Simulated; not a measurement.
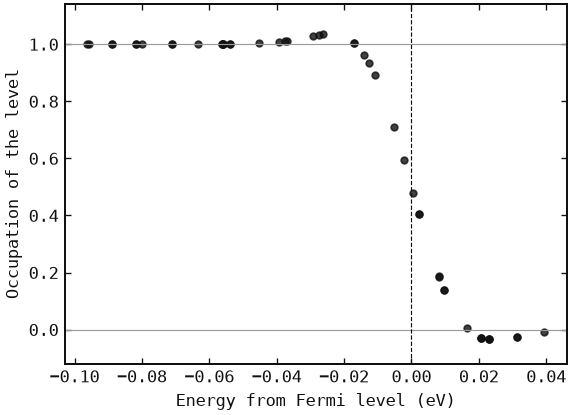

Occupations of the one-electron levels of the k mesh against their energy, from a run on Cs2NaMgF6, space group Fm-3m, 10 atoms in the cell, with the program.

Which smearing scheme was used (Fermi-Dirac, Gaussian, Methfessel-Paxton or cold), and about what width?

Answer. Methfessel-Paxton smearing with a width of 0.02 eV. The occupations overshoot on both sides, up to 1.034 below the Fermi level and down to −0.035 above it; for the first-order scheme these extremes (±0.035) lie 1.22 widths, here 0.02 eV, from the Fermi level.

Timing: the run behind this (10 atoms in its input) needed 2.6 s of wall time on one thread of AMD EPYC 9R45 (Zen 5). The host was shared with other jobs. The program was a development build.
